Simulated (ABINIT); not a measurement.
# The band structure of KF

Carobbiite (KF) in the cubic space group Fm3̄m, a = 5.344 Å. The plot shows bands computed with PBE in ABINIT (a plane-wave cutoff of 980 eV). Dots are the computed points. Zero is the top of the valence band.

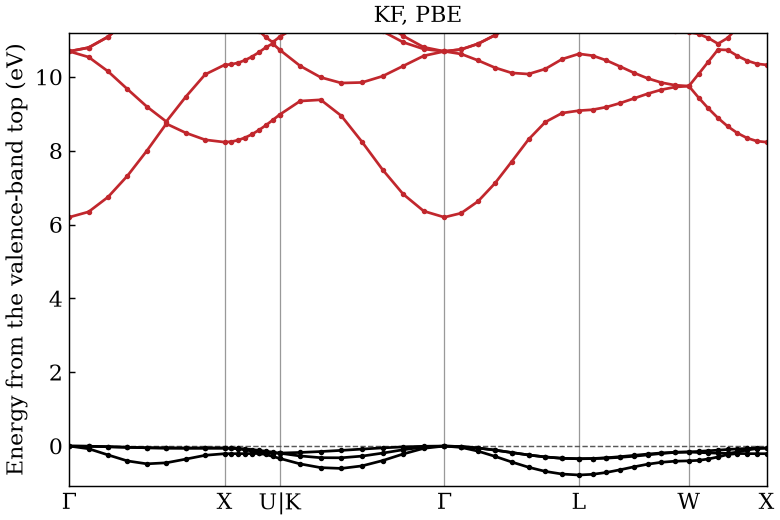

Both band edges lie at Γ on this path. The gap is 6.20 eV and direct on this path, to within 0.01 eV. The top valence bands (3 of them) reach down to −0.8 eV. Gaps from PBE tend to fall short of measured ones, often by a third or more.

| point | highest filled (eV) | lowest empty (eV) | difference (eV) |
| --- | --- | --- | --- |
| Γ | 0.00 | 6.20 | 6.20 |
| X | −0.06 | 8.23 | 8.29 |
| U | −0.19 | 8.98 | 9.17 |
| K | −0.19 | 8.98 | 9.17 |
| L | −0.34 | 9.09 | 9.43 |
| W | −0.16 | 9.75 | 9.91 |

Measured cost of this study's runs, whether or not they are used above (ABINIT, PBE, KF, 2 atoms, cutoff 36 Ha), all on 4 MPI ranks of Arm Neoverse V2, shared host:

| run | k-mesh | wall time |
| --- | --- | --- |
| SCF | 6×6×6 | 6.2 s |
| bands | – | 8.1 s |

Each time is that of one step. Some steps read the files of earlier runs, which need not all be listed here.
